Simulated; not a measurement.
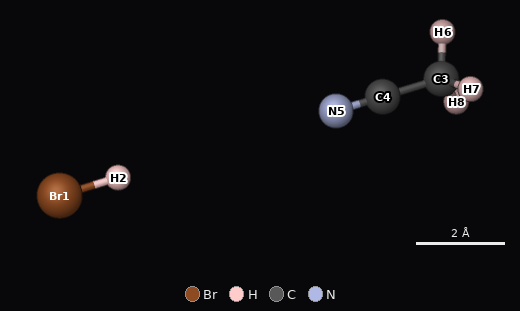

Figure 1. The input geometry (ball-and-stick view, seen at a tilt; atoms are numbered from 1 in the order of the input). Bond lengths as drawn: Br–H 1.44 Å, C–C 1.45 Å, C–H 1.09 Å and C–N 1.15 Å.

# Single-point calculation of C2H4BrN

C2H4BrN, computed with RHF-CCSD(T), frozen core/def2-TZVPPD.

The geometry: rigid move from PBE0-D4/def2-TZVP.

The program's output
```
Functional definition: HF
  name "HF"
  cite "Fock, Z. Phys. 61, 126 (1930) doi:10.1007/BF01340294"
  parent pbe
  exchange = exact_x
  correlation = 0
1405 factors; integrals over basis functions are off by at most 1.0e-3 eV
mean field evaluation 1: about -73603.1087 eV, gradient 3.3e1 eV
mean field evaluation 2: about -73603.2572 eV, gradient 3.3e1 eV
mean field evaluation 4: about -73606.2131 eV, gradient 4.9e0 eV
mean field evaluation 8: about -73606.2997 eV, gradient 3.5e-1 eV
mean field evaluation 16: about -73603.1087 eV, gradient 3.3e1 eV
mean field -73606.30024605 eV, -2704.9816418999 hartree, gradient 1.7e-6 eV, S^2 0.000000; 0 other end points of the search recorded, 0 dependent functions left out
12 core orbitals not correlated: weight in the atoms' cores, before any rotation towards them, 1.000 or more for the frozen orbitals, at most 0.000 for the correlated occupied ones
reference -73606.30024605 eV, -2704.9816418999 hartree; 17, 17 occupied and 207, 207 virtual orbitals, 1405 factors
second order -21.86993523 eV of doubles, -0.00000000 eV of singles
cycle   1  -21.84990177 eV  change    2.0e-2 eV  update   1.0e-1
cycle   2  -22.43695321 eV  change   -5.9e-1 eV  update   3.0e-2
cycle   3  -22.54414532 eV  change   -1.1e-1 eV  update   1.3e-2
cycle   4  -22.53947401 eV  change    4.7e-3 eV  update   3.4e-3
cycle   5  -22.54247527 eV  change   -3.0e-3 eV  update   1.3e-3
cycle   6  -22.54300875 eV  change   -5.3e-4 eV  update   3.3e-4
cycle   7  -22.54302162 eV  change   -1.3e-5 eV  update   9.5e-5
cycle   8  -22.54308497 eV  change   -6.3e-5 eV  update   2.6e-5
cycle   9  -22.54310246 eV  change   -1.7e-5 eV  update   8.8e-6
perturbative correction -0.92218397 eV, -0.0338896357 hartree
Total energy: -73629.76553247 eV, -2705.8439752708 hartree
```

The run was set up as follows.

The input
```yaml
crystal:
  periodic: [false, false, false]
  atoms:
    - {symbol: Br, position_ang: [0.817768, 1.251798, -4.045518]}
    - {symbol: H, position_ang: [0.547361, 0.832285, -2.694425]}
    - {symbol: C, position_ang: [-0.967821, -1.475601, 4.773561]}
    - {symbol: C, position_ang: [-0.690017, -1.057387, 3.416277]}
    - {symbol: N, position_ang: [-0.469896, -0.725927, 2.340557]}
    - {symbol: H, position_ang: [-1.053032, -2.562240, 4.817784]}
    - {symbol: H, position_ang: [-0.160784, -1.155323, 5.433949]}
    - {symbol: H, position_ang: [-1.903849, -1.031617, 5.115224]}
basis:
  gaussian: {orbitals: "def2-TZVPPD.json"}
correlation: {method: ccsd_t}
```

Run as:
```bash
dft run in.yaml --threads 4 --pin off --events-out ev --progress --plain --max-ram 9574MiB
```

Summary

```json
{"quantity": "outcome", "value": "converged"}
{"quantity": "total energy", "value": "−73629.7655 eV"}
{"quantity": "mean-field energy", "value": "−73606.3002 eV"}
{"quantity": "CCSD correlation", "value": "−22.5431 eV"}
{"quantity": "(T) correction", "value": "−0.9222 eV"}
{"quantity": "T1 diagnostic", "value": "0.009"}
{"quantity": "SCF solution under orbital rotations", "value": "stable"}
{"quantity": "hardware", "value": "4 threads of AMD EPYC, 15 GiB of memory available, shared host"}
{"quantity": "wall time", "value": "46 s (CPU time 3 min)"}
{"quantity": "peak memory", "value": "4.4 GiB"}
```
